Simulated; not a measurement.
**How settings change the result for liquid tetramethoxysilane at 280 K (105 atoms)**

Aim: see how far forces, energy, pressure and gap of liquid tetramethoxysilane at 280 K (105 atoms) move when the settings change, and what each change costs. A setting counts as converged where the r.m.s. difference of forces stays under 1 % of the r.m.s. force.

Main program and level: unnamed code; Kohn-Sham DFT, PBE+D3(BJ), PAW (set soft_2), plane waves.

## 1. Starting point

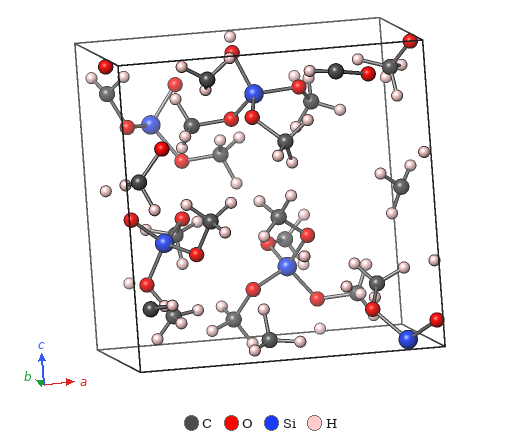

The cell as given, slightly off an axis (carbon dark grey, oxygen red, silicon blue, hydrogen pink). Bonds to atoms that aren't drawn are left out. Some periodic images of atoms are drawn too.

The cell holds 105 atoms: 20 C, 20 O, 5 Si and 60 H. Cell: a = 10.706 Å, b = 10.706 Å, c = 10.706 Å, α = 90.0°, β = 90.0°, γ = 90.0°. 5 tetramethoxysilane placed at random, at 1.03 g/cm³; overlaps pushed apart, then 10 ps at 430 K with MMFF94 bonds, angles, torsions, charges and radii (Halgren, J. Comput. Chem. 17, 490 (1996)) in harmonic and 12-6 forms. Snapshot after 20 ps at 280 K and fixed volume.

Limits known from the start: The network of contacts between molecules at the start is that of the classical potential that made the cell, and needn't be the one that DFT or experiment would give. The density was typed from a rule of thumb and may lie off the real one at this temperature. Only the Γ point is sampled, in a cell whose shortest periodic width is 11 Å.

## 2. Plane-wave single point

This run is the reference for what follows, at a cutoff of 420 eV.

Input file input.yaml:

```yaml
crystal:
  lattice:
    - [10.70579, 0.0, 0.0]
    - [0.0, 10.70579, 0.0]
    - [0.0, 0.0, 10.70579]
  atoms:
    - { symbol: C, position: [0.63774, 0.9909, 0.3082] }
    - { symbol: O, position: [0.56559, 0.877, 0.3085] }
    - { symbol: Si, position: [0.60523, 0.7466, 0.23964] }
    - { symbol: O, position: [0.47944, 0.67873, 0.18032] }
    - { symbol: C, position: [0.41679, 0.73864, 0.08355] }
    - { symbol: O, position: [0.70019, 0.78128, 0.12338] }
    - { symbol: C, position: [0.82614, 0.73676, 0.13492] }
    - { symbol: O, position: [0.6657, 0.64921, 0.34353] }
    - { symbol: C, position: [0.56774, 0.5892, 0.41554] }
    - { symbol: H, position: [0.69287, 0.9983, 0.22155] }
    - { symbol: H, position: [0.57191, 0.06979, 0.32539] }
    - { symbol: H, position: [0.70589, 0.99625, 0.38214] }
    - { symbol: H, position: [0.47447, 0.75346, 0.99981] }
    - { symbol: H, position: [0.39303, 0.82875, 0.12131] }
    - { symbol: H, position: [0.3367, 0.68325, 0.05701] }
    - { symbol: H, position: [0.82225, 0.63208, 0.14136] }
    - { symbol: H, position: [0.86683, 0.77165, 0.22266] }
    - { symbol: H, position: [0.87838, 0.76608, 0.05691] }
    - { symbol: H, position: [0.60515, 0.52684, 0.48695] }
    - { symbol: H, position: [0.5079, 0.53016, 0.36236] }
    - { symbol: H, position: [0.52028, 0.67462, 0.46539] }
    - { symbol: C, position: [0.3029, 0.56766, 0.7366] }
    - { symbol: O, position: [0.43431, 0.57274, 0.74744] }
    - { symbol: Si, position: [0.49988, 0.46389, 0.83251] }
    - { symbol: O, position: [0.47038, 0.33083, 0.76801] }
    - { symbol: C, position: [0.56743, 0.29216, 0.6841] }
    - { symbol: O, position: [0.65166, 0.49098, 0.84038] }
    - { symbol: C, position: [0.70268, 0.59733, 0.78102] }
    - { symbol: O, position: [0.43815, 0.46198, 0.97225] }
    - { symbol: C, position: [0.47741, 0.35438, 0.03943] }
    - { symbol: H, position: [0.2597, 0.59295, 0.82619] }
    - { symbol: H, position: [0.27415, 0.6303, 0.66279] }
    - { symbol: H, position: [0.26694, 0.47642, 0.71232] }
    - { symbol: H, position: [0.5932, 0.35583, 0.60863] }
    - { symbol: H, position: [0.64328, 0.27466, 0.74869] }
    - { symbol: H, position: [0.52825, 0.20244, 0.64733] }
    - { symbol: H, position: [0.70907, 0.66781, 0.85136] }
    - { symbol: H, position: [0.79264, 0.57857, 0.7476] }
    - { symbol: H, position: [0.65111, 0.62889, 0.69975] }
    - { symbol: H, position: [0.46772, 0.37374, 0.13864] }
    - { symbol: H, position: [0.41542, 0.27577, 0.01625] }
    - { symbol: H, position: [0.57312, 0.32732, 0.02784] }
    - { symbol: C, position: [0.93526, 0.35288, 0.89181] }
    - { symbol: O, position: [0.99627, 0.27151, 0.97699] }
    - { symbol: Si, position: [0.90288, 0.15992, 0.01961] }
    - { symbol: O, position: [0.82748, 0.09738, 0.89684] }
    - { symbol: C, position: [0.714, 0.0325, 0.91956] }
    - { symbol: O, position: [0.98638, 0.04648, 0.08453] }
    - { symbol: C, position: [0.05865, 0.07372, 0.19557] }
    - { symbol: O, position: [0.80179, 0.21471, 0.1227] }
    - { symbol: C, position: [0.83654, 0.32161, 0.1964] }
    - { symbol: H, position: [0.98597, 0.45022, 0.88731] }
    - { symbol: H, position: [0.94581, 0.31357, 0.80018] }
    - { symbol: H, position: [0.83498, 0.37739, 0.92328] }
    - { symbol: H, position: [0.70339, 0.96438, 0.83728] }
    - { symbol: H, position: [0.72916, 0.98116, 0.00943] }
    - { symbol: H, position: [0.63825, 0.10276, 0.92193] }
    - { symbol: H, position: [0.11974, 0.99666, 0.20778] }
    - { symbol: H, position: [0.11559, 0.15405, 0.1954] }
    - { symbol: H, position: [0.99603, 0.07542, 0.27609] }
    - { symbol: H, position: [0.92643, 0.30822, 0.24149] }
    - { symbol: H, position: [0.83729, 0.40468, 0.14496] }
    - { symbol: H, position: [0.77089, 0.34411, 0.26488] }
    - { symbol: C, position: [0.95753, 0.4615, 0.49121] }
    - { symbol: O, position: [0.05757, 0.37761, 0.46414] }
    - { symbol: Si, position: [0.16847, 0.43681, 0.37525] }
    - { symbol: O, position: [0.10719, 0.48293, 0.24067] }
    - { symbol: C, position: [0.18424, 0.46223, 0.13403] }
    - { symbol: O, position: [0.2478, 0.55329, 0.43912] }
    - { symbol: C, position: [0.2386, 0.67352, 0.37907] }
    - { symbol: O, position: [0.25396, 0.3151, 0.33978] }
    - { symbol: C, position: [0.29842, 0.24718, 0.44876] }
    - { symbol: H, position: [0.00229, 0.53336, 0.55178] }
    - { symbol: H, position: [0.88625, 0.40951, 0.544] }
    - { symbol: H, position: [0.9259, 0.49658, 0.40473] }
    - { symbol: H, position: [0.27106, 0.50794, 0.1429] }
    - { symbol: H, position: [0.19457, 0.36501, 0.11711] }
    - { symbol: H, position: [0.13027, 0.49337, 0.06116] }
    [... 21 atom lines left out ...]
    - { symbol: H, position: [0.97545, 0.77082, 0.82463] }
    - { symbol: H, position: [0.11804, 0.75377, 0.89919] }
    - { symbol: H, position: [0.03224, 0.90007, 0.89137] }
    - { symbol: H, position: [0.981, 0.02134, 0.63483] }
    - { symbol: H, position: [0.09338, 0.06083, 0.51657] }
    - { symbol: H, position: [0.02139, 0.18779, 0.59465] }
kpoints:
  mp_grid: { grid: [1, 1, 1] }
hamiltonian:
  xc: pbe
  dispersion: d3bj
scf:
  occupations: { method: fermi_dirac, width: 0.05 }
output:
  forces: true
  stress: true
  populations: intrinsic
  dos:
    method: { smearing: { sigma: 0.08 } }
    de: 0.1
    projected: { site_lists: { C: [C], H: [H], O: [O], Si: [Si] } }
  eigenvalues: true
  write_density: true
  write_potential: true
  volumetric_format: npy
```

Run with:

```
> dft run input.yaml --threads 4 --pin off --max-ram 8192MiB --backend cpu --events-out ev --progress --plain --runs-dir out
```

Numbers of over 12 decimals in the logs are rounded to 6 here.

The log of the run:

```text
Engine: dft, aarch64-unknown-linux-gnu
Pseudopotentials: kind: paw
Pseudopotential: C, paw, valence charge 4, recommended cutoff 420 eV (normal), C.paw
Pseudopotential: O, paw, valence charge 6, recommended cutoff 420 eV (normal), O.paw
Pseudopotential: Si, paw, valence charge 4, recommended cutoff 420 eV (normal), Si.paw
Pseudopotential: H, paw, valence charge 1, recommended cutoff 420 eV (normal), H.paw
[... 5 lines on functional and potentials left out ...]
Crystal: 105 atoms, lattice volume = 1227.033 Å³
Basis set: ecut = 420 eV, 23871 PW (Γ), exchange–correlation on 144×144×144 points (8 copies of the dense FFT grid, shifted against one another)
Bands: 245, of which v1, the nominal top of the filled ones, is band 140 counted from 1 (139 counted from 0)
Symmetry: 1 space group operations
Space group: P1 (ITA 1), of the structure as read, at distance tolerance 1.1e-4 Å
k-points: 1
[... 9 lines on functional and potentials left out ...]
Initial density: superposition of atomic densities (neutral atoms: chi_scale 0, normalization atom), corrected by the library's trained network
Initial wavefunctions: pseudopotential atomic-orbital guess
Functional: x = pbe(κ = 0.804, μ = 0.219515), c = pbe(β = 0.066725)
SCF iter   1: F=—  HF=-20515.651095 eV  |F-HF|=—  |Δ(HF+E_count)|=         —  Δρ=3.84e-3  dr2=2.33e-1  ethr=1.77e-3  ⟨swp⟩=5.0  Hψ=1068  notcnv=0  defer=87
preconditioner: auto → Resta (q_TF=auto, 2.133 Å⁻¹)  ε∞=2.2  [insulator: Δε(μ)=5.326 eV  Ē_g=16.028 eV  σ=0.050 eV  W_gap=1.00  n_scr=202 (ndim 8)  ℏωp=17.7 eV  f_vac=0.295  D(μ)=0.00/eV (n_scr^D=0)  ε∞_Penn≈2.2]
SCF iter   2: F=—  HF=-20515.622265 eV  |F-HF|=—  |Δ(HF+E_count)|=   2.88e-2  Δρ=2.03e-3  dr2=5.77e-2  ethr=8.31e-5  ⟨swp⟩=3.0  Hψ=413  notcnv=0  defer=96
SCF iter   3: F=—  HF=-20515.629372 eV  |F-HF|=—  |Δ(HF+E_count)|=   7.11e-3  Δρ=1.12e-3  dr2=1.63e-2  ethr=2.06e-5  ⟨swp⟩=2.0  Hψ=286  notcnv=0  defer=96
SCF iter   4: F=—  HF=-20515.627668 eV  |F-HF|=—  |Δ(HF+E_count)|=   1.70e-3  Δρ=2.80e-4  dr2=1.47e-3  ethr=5.81e-6  ⟨swp⟩=2.0  Hψ=291  notcnv=0  defer=96
SCF iter   5: F=—  HF=-20515.627573 eV  |F-HF|=—  |Δ(HF+E_count)|=   9.49e-5  Δρ=1.20e-4  dr2=2.01e-4  ethr=5.25e-7  ⟨swp⟩=2.0  Hψ=286  notcnv=0  defer=96
SCF iter   6: F=—  HF=-20515.627495 eV  |F-HF|=—  |Δ(HF+E_count)|=   7.77e-5  Δρ=5.45e-5  dr2=3.11e-5  ethr=7.17e-8  ⟨swp⟩=2.0  Hψ=286  notcnv=0  defer=96
SCF iter   7: F=—  HF=-20515.628626 eV  |F-HF|=—  |Δ(HF+E_count)|=   1.13e-3  Δρ=2.38e-5  dr2=6.20e-6  ethr=1.11e-8  ⟨swp⟩=2.0  Hψ=382  notcnv=0  defer=96
SCF iter   8: F=—  HF=-20515.628623 eV  |F-HF|=—  |Δ(HF+E_count)|=   3.46e-6  Δρ=4.70e-6  dr2=4.37e-7  ethr=2.22e-9  ⟨swp⟩=2.0  Hψ=286  notcnv=0  defer=96
SCF iter   9: F=-20515.628622 eV  HF=-20515.628622 eV  |F-HF|=8.79e-8  |Δ(HF+E_count)|=   4.30e-7  Δρ=2.37e-6  dr2=7.46e-8  ethr=3.57e-11  ⟨swp⟩=22.0  Hψ=2433  notcnv=0
SCF 1 converged in 9 iterations: F = -20515.628622 eV  dr2 = 7.46e-8
  greatest PAW one-centre occupation: 0.864 electrons in one spin orbital (limit 2), on the O atom at site 24 (counted from 0), in its partial waves of l = 0
WARN: The input density's exchange-correlation potential varies sharply where the density is thin. Do not read a vacuum level from v_tot or v_xc, or from such a field of the output density. On a cell that repeats whose density bears no net charge and no dipole along the vacuum's axis use v_es (v_loc + v_h of the components); [...]
SCF converged after 9 iterations
Free energy (F): -20515.628622 eV
Harris-Foulkes:  -20515.628622 eV  (|F-HF|=8.79e-8)
Internal energy: -20515.628622 eV  (E = F + TS)
E sigma→0 (E₀):  -20515.628622 eV
Fermi energy:    0.876319 eV
--- Per-component energies (eV) ---
  E_band       = -2331.739103
  E_kinetic    = 6431.270628
  E_local      = -24319.607928  (includes V_loc(G=0)·N_el)
  E_nonlocal   = 1730.897589
  E_hartree    = 9377.466086
  E_xc         = -3259.086849
  E_vxc        = -4009.780106  (∫ρ·V_xc dr)
  E_paw        = -7758.744155  (= ΣΔE_a)
  E_vpaw       = -919.416087  (= ΣTr[D̂ρ^β])
  E_aug_tail   = -0.034038  (compensation charges beyond the density's cutoff)
  E_ewald      = -2712.905141
  E_disp       = -4.884812  (pairwise vdW)
  E_smearing   = -0.000000  (= −TS)
  E_closure    = 0.000000  (closes the sum)
  Σ components = -20515.628622   (vs F -20515.628622, Δ=0.00e0)
--- Forces (eV/Å), atoms counted from 1 ---
  atom   1  C     -0.64879925     0.03948884    -0.43217875
  atom   2  O      0.06894421     0.58983173     0.20949889
  atom   3  Si    -0.35308938    -0.28956162    -0.40782604
  atom   4  O      1.34230789    -0.75126972     1.14561576
  atom   5  C      0.12801880     0.57665804    -0.56278633
  atom   6  O      0.17545343    -0.10859655     0.31213086
  atom   7  C     -0.99520745    -1.36506627     1.44469570
  atom   8  O     -0.16815644    -0.62559940    -0.60061124
  atom   9  C      0.24319544     2.46403603     1.71373695
  atom  10  H     -0.45797243     0.32832879    -0.03905523
  atom  11  H      0.34531902    -0.35036734    -0.52478133
  atom  12  H      0.39286850    -0.39378479     0.83350921
  atom  13  H      0.10746706    -0.11478506    -0.04269383
  atom  14  H     -0.83301616     0.90989358    -0.28262012
[...]
atom 104  H      0.10214866    -0.01784691     0.51068625
  atom 105  H     -0.21917131    -0.69936127     0.19482847
  max |Σ_I F_I| component: 1.99e-4 eV/Å
--- Stress (GPa, compression-positive) ---
        1.659286      -0.907495      -0.194845
       -0.907494       1.707232      -0.496067
       -0.194844      -0.496067       1.766559
  P = ⅓ Tr σ = 1.7110 GPa (17.110 kbar)
--- Band table (eV) ---
  k-point 0: bands = ["-21.6163", "-21.4432", "-21.4374", "-21.3961", [... 229 levels ...], "9.9359", "9.9826", "10.0431", "10.0625", "10.1033", "10.2045", "10.2714", "10.2956", "10.3527", "10.4104", "10.4314", "10.5349"]
--- intrinsic populations: 105 sites ---
  site symbol       q [e]
     0      C      4.3037
     1      O      6.6548
     2     Si      2.2709
[...]
104      H      0.8197
  spilling = -0.000000 (of n_electrons = 280.000000)
```

Run time: 12 s. Hardware: 4 threads of Arm Neoverse V2, shared host; peak memory 1.2 GiB.

Reading the cycles: dr2 is the Hartree energy of the density residual (eV), the measure of convergence; HF is the Harris–Foulkes estimate of the energy, which meets the free energy F at convergence.

The program notes that the exchange-correlation potential is rough where the density is thin.

Numbers from this run:

| Quantity | Value |
| --- | --- |
| free energy | -20515.6286 eV |
| free energy per atom | -195.3869 eV/atom |
| SCF cycles | 9 |
| pressure | 1.711 GPa |
| r.m.s. force component | 0.7854 eV/Å |
| longest force | 3.011 eV/Å |
| Fermi energy | 0.8763 eV |
| gap (highest filled to lowest empty level) | 5.136 eV |

The r.m.s. force component of 0.79 eV/Å and the pressure of 1.7 GPa set the scale for the differences below.

## 3. Functional revPBE+D3(BJ)

This functional strengthens the gradient correction of exchange, which tends to weaken binding against PBE. Besides, the parameters of the dispersion term change with the functional.

This step: Kohn-Sham DFT, revPBE+D3(BJ), PAW (set soft_2), plane waves.

input.yaml, the sections that differ from step 2:

```yaml
hamiltonian:
  xc: revpbe
  dispersion: d3bj
output:
  forces: true
  stress: true
  populations: true
  dos:
    method: { smearing: { sigma: 0.15 } }
    de: 0.1
    projected: { site_lists: { C: [C], H: [H], O: [O], Si: [Si] } }
  eigenvalues: true
# crystal, kpoints, scf: as in step 2
```

The log of the run:

```text
[...]
Crystal: 105 atoms, lattice volume = 1227.033 Å³
Basis set: ecut = 420 eV, 23871 PW (Γ), exchange–correlation on 144×144×144 points (8 copies of the dense FFT grid, shifted against one another)
Bands: 245, of which v1, the nominal top of the filled ones, is band 140 counted from 1 (139 counted from 0)
Symmetry: 1 space group operations
[...]
k-points: 1
[...]
SCF iter   1: F=—  HF=-20582.989992 eV  |F-HF|=—  |Δ(HF+E_count)|=         —  Δρ=5.04e-3  dr2=3.30e-1  ethr=1.77e-3  ⟨swp⟩=5.0  Hψ=1068  notcnv=0  defer=87
[...]
SCF iter   8: F=—  HF=-20582.976010 eV  |F-HF|=—  |Δ(HF+E_count)|=   1.10e-5  Δρ=4.48e-6  dr2=3.26e-7  ethr=1.85e-9  ⟨swp⟩=2.0  Hψ=286  notcnv=0  defer=96
SCF iter   9: F=-20582.976009 eV  HF=-20582.976009 eV  |F-HF|=1.58e-7  |Δ(HF+E_count)|=   1.08e-6  Δρ=2.12e-6  dr2=5.22e-8  ethr=3.57e-11  ⟨swp⟩=17.0  Hψ=1785  notcnv=0
SCF 1 converged in 9 iterations: F = -20582.976009 eV  dr2 = 5.22e-8
[...]
SCF converged after 9 iterations
Free energy (F): -20582.976009 eV
[...]
Internal energy: -20582.976009 eV  (E = F + TS)
E sigma→0 (E₀):  -20582.976009 eV
Fermi energy:    1.046267 eV
[...]
Σ components = -20582.976009   (vs F -20582.976009, Δ=0.00e0)
--- Forces (eV/Å), atoms counted from 1 ---
  atom   1  C     -0.55847785     0.15560007    -0.46944101
  atom   2  O     -0.04812107     0.60999359     0.27028416
  atom   3  Si    -0.35689447    -0.29017284    -0.41353862
  atom   4  O      1.30916309    -0.89270440     1.19068843
[...]
atom 105  H     -0.22029437    -0.73452006     0.20736288
  max |Σ_I F_I| component: 1.24e-4 eV/Å
--- Stress (GPa, compression-positive) ---
        2.092032      -0.931738      -0.183193
       -0.931736       2.111012      -0.540777
       -0.183193      -0.540777       2.174325
  P = ⅓ Tr σ = 2.1258 GPa (21.258 kbar)
--- Band table (eV) ---
[...]
--- Löwdin populations: 105 sites ---
  site symbol       q [e]
     0      C      4.2077
     1      O      6.5824
     2     Si      2.2380
[...]
104      H      0.8048
  spilling = 0.015742 (of n_electrons = 280.000000)
```

It took 10 s on 4 threads; peak memory 1.2 GiB.

Forces differ from the reference by 60 meV/Å r.m.s., 7.6 % of their size; the pressure by +0.41 GPa and the gap by +0.16 eV.

(Part 1 of 3 ends here.)

[Logs are printed without paths, hosts, clocks, repeated set-up lines and the standing remarks that a program may print on its own settings, such as how far it seeks lower states.]

[Hosts, paths, dates, database ids (printed as entryN), source tags and the programs' standing remarks are cut or masked in the printed files.]

[The MMFF94 radii named for the starting cell were scaled by 0.96; in molecules described by MMFF94, hydrogen bound to N, O or S took a small fixed 12-6 site in their place.]
